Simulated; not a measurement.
## A failed many-body run on SrTiO3 (I4/mcm)

What is wrong with this input for SrTiO3 (I4/mcm)?

Method: G0W0 on PBE, plane waves, PAW.

### 1. Set-up

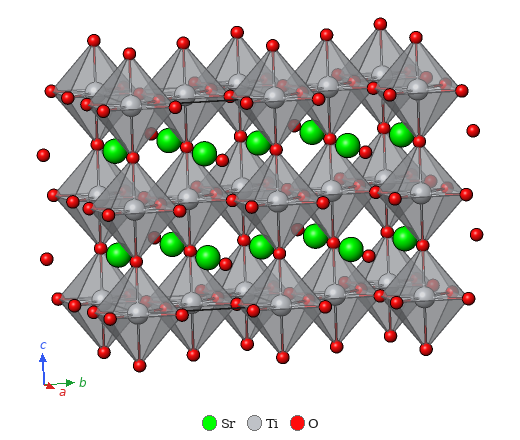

Start, viewed slightly off an axis; strontium green, titanium light grey, oxygen red. 1×2×1 cells are drawn. This picture shows the conventional cell, with its axes. Some periodic images of atoms are drawn too.

The cell and positions come from the Crystallography Open Database and are kept as given unless a step says otherwise. The default PAW set here is soft_2. Its files were made with PBE.

### 2. First try

The input, input.yaml:

```yaml
crystal:
  lattice:
    - [-2.7555, 2.7555, 3.898]
    - [2.7555, -2.7555, 3.898]
    - [2.7555, 2.7555, -3.898]
  atoms:
    - { symbol: Sr, position: [0.75, 0.25, 0.5] }
    - { symbol: Sr, position: [0.25, 0.75, 0.5] }
    - { symbol: Ti, position: [0.0, 0.0, 0.0] }
    - { symbol: Ti, position: [0.5, 0.5, 0.0] }
    - { symbol: O, position: [0.25, 0.25, 0.0] }
    - { symbol: O, position: [0.75, 0.75, 0.0] }
    - { symbol: O, position: [0.7451, 0.2451, 0.9902] }
    - { symbol: O, position: [0.2451, 0.2549, 0.5] }
    - { symbol: O, position: [0.2549, 0.7549, 0.0098] }
    - { symbol: O, position: [0.7549, 0.7451, 0.5] }
kpoints:
  mp_grid: { grid: [4, 4, 4] }
hamiltonian:
  xc: pbe
scf:
  occupations: { method: fixed }
gw:
  n_empty_bands: 192
  ecut_chi: 10
  qp_bands: [v3, c3]
  qp_kpoints: band_edges
  screening: { model: contour_deformation }
```

Launch:

```console
> dft run input.yaml --threads 3 --pin off --max-ram 92160MiB --backend cuda --events-out ev --progress --plain --runs-dir out --devices 1 --max-vram 13GiB
```

Numbers of over 12 decimals in the logs are rounded to 6 here.

Output:

```text
GPUs: using 1 of 1 available (devices: 1).
Engine: dft, x86_64-unknown-linux-gnu
Pseudopotentials: kind: paw
Pseudopotential: Sr, paw, valence charge 10, recommended cutoff 420 eV (normal), Sr.paw
Pseudopotential: Ti, paw, valence charge 12, recommended cutoff 420 eV (normal), Ti.paw
Pseudopotential: O, paw, valence charge 6, recommended cutoff 420 eV (normal), O.paw
Functional definition: PBE
  parameter kappa = 0.804
  parameter beta = 0.066725
  exchange = pbe_x(kappa = kappa, mu = beta*pi^2/3)
  correlation = pbe_c(beta = beta)
device memory: the entry about to start is reckoned to put 2.7 GiB on a device that reports 27.1 GiB free (of which the cap on the GPU budget leaves the run 13.0 GiB)
GPU FFT provider: cuFFT
GPU libraries: cuBLAS 13.8.2, cuFFT 12.4.0, cuSOLVER 12.3.4
Crystal: 10 atoms, lattice volume = 118.387 Å³
Basis set: ecut = 420 eV, 2277 PW (Γ)
Bands: 50, of which v1, the nominal top of the filled ones, is band 40 counted from 1 (39 counted from 0)
Symmetry: 16 space group operations
Space group: I4/mcm (ITA 140), of the structure as read, at distance tolerance 4.9e-5 Å
k-points: 13 of 64
Non-local potential: Sr, projectors of the file, l = 0: 3, l = 1: 2, l = 2: 2
Non-local potential: Ti, projectors of the file, l = 0: 3, l = 1: 2, l = 2: 3, l = 3: 1
Non-local potential: O, projectors of the file, l = 0: 2, l = 1: 2, l = 2: 1
PAW form: soft (Blöchl's): semilocal exchange-correlation on the pseudo side does not see the compensation charge
PAW one-centre angular grid: Sr, 110 points (default); XC on 64 Gauss nodes
PAW one-centre angular grid: Ti, 590 points (default); XC on 64 Gauss nodes
PAW one-centre angular grid: O, 110 points (default); XC on 64 Gauss nodes
Initial density: superposition of atomic densities (neutral atoms: chi_scale 0, normalization atom), corrected by the library's trained network
Initial wavefunctions: pseudopotential atomic-orbital guess
GPU buffer pool allocated for 64000 grid points (all kernels)
GPU transforms: local potential and band sums: pruned to the plane-wave sphere, on 40×40×40
Functional: x = pbe(κ = 0.804, μ = 0.219515), c = pbe(β = 0.066725)
SCF iter   1: F=—  HF=-15508.912014 eV  |F-HF|=—  |Δ(HF+E_count)|=         —  Δρ=1.97e-3  dr2=2.34e-3  ethr=1.77e-3  ⟨swp⟩=4.8  Hψ=2568  notcnv=0  defer=76
preconditioner: auto → Resta (q_TF=auto, 2.556 Å⁻¹)  ε∞=5.7  [insulator: Δε(μ)=1.885 eV  Ē_g=12.219 eV  n_scr=26 (ndim 8)  ℏωp=26.4 eV  f_vac=0.000  ε∞_Penn≈5.7]
SCF iter   2: F=—  HF=-15508.913482 eV  |F-HF|=—  |Δ(HF+E_count)|=   1.47e-3  Δρ=1.09e-3  dr2=6.51e-4  ethr=2.93e-6  ⟨swp⟩=3.2  Hψ=1494  notcnv=0  defer=100
SCF iter   3: F=—  HF=-15508.913584 eV  |F-HF|=—  |Δ(HF+E_count)|=   1.02e-4  Δρ=5.63e-4  dr2=9.17e-5  ethr=8.14e-7  ⟨swp⟩=2.0  Hψ=881  notcnv=0  defer=97
SCF iter   4: F=—  HF=-15508.913676 eV  |F-HF|=—  |Δ(HF+E_count)|=   9.20e-5  Δρ=2.14e-4  dr2=1.43e-5  ethr=1.15e-7  ⟨swp⟩=2.0  Hψ=912  notcnv=0  defer=70
SCF iter   5: F=—  HF=-15508.913692 eV  |F-HF|=—  |Δ(HF+E_count)|=   1.57e-5  Δρ=3.95e-5  dr2=1.21e-6  ethr=1.79e-8  ⟨swp⟩=2.2  Hψ=865  notcnv=0  defer=73
SCF iter   6: F=-15508.913692 eV  HF=-15508.913692 eV  |F-HF|=5.10e-9  |Δ(HF+E_count)|=   5.23e-7  Δρ=7.84e-6  dr2=7.86e-8  ethr=1.25e-10  ⟨swp⟩=11.5  Hψ=3348  notcnv=0
SCF 1 converged in 6 iterations: F = -15508.913692 eV  dr2 = 7.86e-8
[...]
device memory: the entry about to start is reckoned to put 3.4 GiB on a device that reports 25.4 GiB free (of which the cap on the GPU budget leaves the run 13.0 GiB)
NSCF: frozen V_eff on 13 k-points
[...]
device memory: the entry about to start is reckoned to put 4.1 GiB on a device that reports 24.9 GiB free (of which the cap on the GPU budget leaves the run 13.0 GiB)
NSCF: frozen V_eff on 13 k-points
G₀W₀ screening: q 1/13
[... further progress lines ...]
[...]
gw.qp_kpoints: band_edges: 11 of 13 stored k-points solved, in 1 pass; an edge of the gap read off the rows below is read off those points alone
    valence top: of the k-points left out ik 10 came nearest to being solved in a further pass, in band 40 (counted from 1, as in the quasiparticle table): it holds the edge there only if its correction is more favourable than any solved in that band by at least 0.508 eV; those differ by 0.082 eV
    conduction bottom: of the k-points left out ik 10 came nearest to being solved in a further pass, in band 41 (counted from 1, as in the quasiparticle table): it holds the edge there only if its correction is more favourable than any solved in that band by at least 0.882 eV; those differ by 0.260 eV
  `?` marks the rows in doubt; gw_qp.tsv's column doubts and the gw_qp event give each row's grounds
    ik  band        ε_KS         Σx   Σc(E_QP)       V_xc       Z   E_QP_lin       E_QP  E_QP is
     0    38     10.0677   -26.0682     3.9955   -21.0074  0.8077     8.9809     9.0026  root
     0    39     10.0738   -26.0792     3.9935   -21.0213  0.8078     8.9879     9.0095  root
     0    40     10.0738   -26.0792     3.9935   -21.0213  0.8078     8.9879     9.0095  root
     0    41     11.9745   -12.6542    -4.6223   -20.2870  0.8061    15.1739    14.9850  root ?
     0    42     11.9745   -12.6542    -4.6223   -20.2870  0.8061    15.1739    14.9850  root ?
     0    43     11.9752   -12.6496    -4.6256   -20.2883  0.8061    15.1777    14.9883  root ?
     1    38      9.4918   -26.1139     3.7836   -21.2811  0.8101     8.4222     8.4427  root
     1    39      9.4919   -26.1151     3.7836   -21.2823  0.8101     8.4222     8.4427  root
     1    40     10.0307   -25.9912     3.9994   -20.9291  0.8071     8.9462     8.9680  root
     1    41     12.0556   -12.7995    -4.7009   -20.5704  0.8043    15.3257    15.1256  root ?
     1    42     13.0387   -14.2130    -4.8924   -21.8723  0.7910    16.0463    15.8055  root ?
     1    43     13.0399   -14.2158    -4.8927   -21.8757  0.7910    16.0479    15.8071  root ?
     2    38      9.3564   -26.1044     3.8487   -21.1530  0.8089     8.2302     8.2538  root
     2    39      9.3568   -26.1045     3.8488   -21.1529  0.8089     8.2304     8.2540  root
     2    40      9.9880   -25.9012     4.0047   -20.8363  0.8065     8.9059     8.9279  root
     2    41     12.1411   -12.9694    -4.7887   -20.8890  0.8024    15.4880    15.2719  root ?
     2    42     13.9094   -14.8697    -5.5235   -23.2149  0.7710    17.0355    16.7311  root ?
     2    43     13.9100   -14.8642    -5.5247   -23.2101  0.7710    17.0355    16.7312  root ?
     3    38      9.6695   -25.4892     4.0269   -20.3941  0.8036     8.5779     8.6013  root
     3    39      9.6711   -25.4959     4.0257   -20.4019  0.8037     8.5794     8.6027  root
     3    40      9.8818   -25.8811     4.0150   -20.7805  0.8062     8.7729     8.7962  root
     3    41     12.5122   -13.2990    -4.7902   -21.0040  0.7992    15.6472    15.4271  root ?
     3    42     12.5988   -13.5042    -4.7491   -21.0978  0.7984    15.6554    15.4433  root ?
     3    43     12.5997   -13.5072    -4.7493   -21.1015  0.7984    15.6568    15.4447  root ?
     4    38      8.8995   -24.5503     4.0605   -19.4267  0.7957     7.8095     7.8364  root
     4    39      9.1014   -25.5472     3.8879   -20.6781  0.8026     8.1004     8.1204  root
[...]
4    41     12.6676   -13.6649    -4.8776   -21.4764  0.7960    15.8423    15.6016  root ?
     4    42     13.6967   -14.3347    -5.4646   -22.6455  0.7770    16.8568    16.5429  root ?
[...]
11    39      9.4349   -25.1958     4.0310   -20.1161  0.8011     8.3628     8.3862  root
    11    40      9.4355   -25.1995     4.0312   -20.1198  0.8011     8.3637     8.3870  root
[...]
11    42     13.1052   -14.2013    -5.0669   -22.1390  0.7886    16.2526    15.9760  root ?
    11    43     13.9108   -14.7798    -5.5669   -23.1992  0.7709    17.0763    16.7632  root ?
    12    38      9.3588   -26.1042     3.8485   -21.1529  0.8089     8.2325     8.2560  root
    12    39      9.3588   -26.1042     3.8485   -21.1529  0.8089     8.2325     8.2560  root
    12    40      9.9871   -25.9020     4.0052   -20.8370  0.8065     8.9053     8.9272  root
    12    41     12.1427   -12.9723    -4.7891   -20.8926  0.8024    15.4901    15.2739  root ?
    12    42     13.8930   -14.8422    -5.5292   -23.2092  0.7714    17.0397    16.7309  root ?
    12    43     13.8930   -14.8422    -5.5292   -23.2092  0.7714    17.0397    16.7309  root ?
[key lines of the parts left out:]
SCF converged after 6 iterations
Free energy (F): -15508.913692 eV
Fermi energy:    10.073781 eV
```

Elapsed: 49 s, on 1 × NVIDIA H100 80GB HBM3 (shared by 6 runs) with 3 threads of AMD EPYC 7R13 (Zen 3), shared host; peak memory 1.2 GiB; 74 s of CPU time.

The column dr2 measures how far the density is from self-consistency, as an energy; F and HF (Harris–Foulkes) agree once it is small.

**Diagnosis.**

The run ended normally, though the input holds a fault or crude settings.

The fault: screening cutoff of 10 eV. Nearly all local fields and short-range correlation are left out.

It printed a gap of 5.98 eV, which is an artefact of the settings.

### 3. A better input

G0W0 replaces the xc potential by the self-energy, built once from these orbitals. Only a window of levels is corrected, while the sums run over the empty bands that the input names.

input.yaml: that of step 2 with these lines changed.

```diff
@@ -23,4 +23,4 @@
 gw:
-  n_empty_bands: 192
-  ecut_chi: 10
+  n_empty_bands: 252
+  ecut_chi: 96
   qp_bands: [v3, c3]
```

Output:

```text
GPUs: using 1 of 1 available (devices: 1).
[...]
GPU FFT provider: cuFFT
GPU libraries: cuBLAS 13.8.2, cuFFT 12.4.0, cuSOLVER 12.3.4
Crystal: 10 atoms, lattice volume = 118.387 Å³
Basis set: ecut = 420 eV, 2277 PW (Γ)
Bands: 50, of which v1, the nominal top of the filled ones, is band 40 counted from 1 (39 counted from 0)
[... 1 set-up line as in the run before ...]
[...]
k-points: 13 of 64
[...]
GPU buffer pool allocated for 64000 grid points (all kernels)
[...]
SCF iter   1: F=—  HF=-15508.912014 eV  |F-HF|=—  |Δ(HF+E_count)|=         —  Δρ=1.97e-3  dr2=2.34e-3  ethr=1.77e-3  ⟨swp⟩=4.8  Hψ=2568  notcnv=0  defer=76
[...]
SCF iter   6: F=-15508.913692 eV  HF=-15508.913692 eV  |F-HF|=5.10e-9  |Δ(HF+E_count)|=   5.23e-7  Δρ=7.84e-6  dr2=7.86e-8  ethr=1.25e-10  ⟨swp⟩=11.5  Hψ=3348  notcnv=0
SCF 1 converged in 6 iterations: F = -15508.913692 eV  dr2 = 7.86e-8
[...]
0    38     10.0677   -26.0682     4.8671   -21.0074  0.7237     9.8734     9.8741  root
     0    39     10.0738   -26.0792     4.8655   -21.0213  0.7237     9.8807     9.8814  root
     0    40     10.0738   -26.0792     4.8655   -21.0213  0.7237     9.8807     9.8814  root
     0    41     11.9745   -12.6542    -6.2768   -20.2870  0.7432    13.3690    13.3305  root
     0    42     11.9745   -12.6542    -6.2768   -20.2870  0.7432    13.3690    13.3305  root
     0    43     11.9752   -12.6496    -6.2818   -20.2883  0.7432    13.3707    13.3321  root
     1    38      9.4918   -26.1139     4.6367   -21.2811  0.7307     9.2949     9.2957  root
     1    39      9.4919   -26.1151     4.6368   -21.2823  0.7307     9.2952     9.2959  root
[...]
12    40      9.9871   -25.9020     4.8608   -20.8370  0.7231     9.7821     9.7829  root
    12    41     12.1427   -12.9723    -6.5146   -20.8926  0.7366    13.5928    13.5483  root
    12    42     13.8930   -14.8422    -6.9167   -23.2092  0.6961    15.4158    15.3434  root
    12    43     13.8930   -14.8422    -6.9167   -23.2092  0.6961    15.4158    15.3434  root
[key lines of the parts left out:]
SCF converged after 6 iterations
Free energy (F): -15508.913692 eV
Fermi energy:    10.073781 eV
```

Elapsed: 45 s, on 1 × NVIDIA H100 80GB HBM3 (shared by 6 runs) with 3 threads; peak memory 1.4 GiB.

Numbers from this step:

| Property | Result |
| --- | --- |
| bands summed | 292 |
| RPA ε∞ on this mesh (eigenvalues) | 6.209, 6.209, 6.210 |
| plane waves in the screening matrix | 259 |
| q-points in the mesh | 64 |
| G0W0 gap on the mesh | 3.449 eV |
| k of the valence top | 0, 0, 0 |
| k of the conduction bottom | 0, 0, 0 |
| starting gap on the mesh | 1.901 eV |
| Z at the valence top | 0.7237 |
| Z at the conduction bottom | 0.7432 |
| least direct G0W0 gap on the computed points | 3.449 eV |

The gap on the mesh goes from 1.90 eV to 3.45 eV, a correction of +1.55 eV. Between the two edge states, bare exchange in place of the xc potential would open the gap by 12.69 eV, and correlation takes back 11.14 eV.

### 4. What came out

| Quantity | Value |
| --- | --- |
| first try | converged after 49 s |
| better run | G0W0 gap on the mesh 3.45 eV (4×4×4 mesh, 252 empty bands, screening to 96 eV) |

What this shows: The second run differs in: empty bands and screening cutoff (eV). Bands and cutoff are finite, so the gap is not at the basis limit. The miss can reach some tenths of an eV and take either sign; the mesh is an error of its own. The many-body steps are scalar-relativistic: spin-orbit coupling is not in them.

[Paths, hosts, dates, memory and timing lines, banners, echoed tables and standing remarks are left out of the program output.]

[Logs are printed without paths, hosts, clocks, repeated set-up lines and the standing remarks that a program may print on its own settings, such as how far it seeks lower states.]

[Runs of the session that timed out or met a known fault of the program may be left out.]

[Cells called generated may have been cut or substituted from an entry of the Crystallography Open Database or the Materials Project.]

[Hosts, paths, dates, database ids (printed as entryN), source tags and the programs' standing remarks are cut or masked in the printed files.]
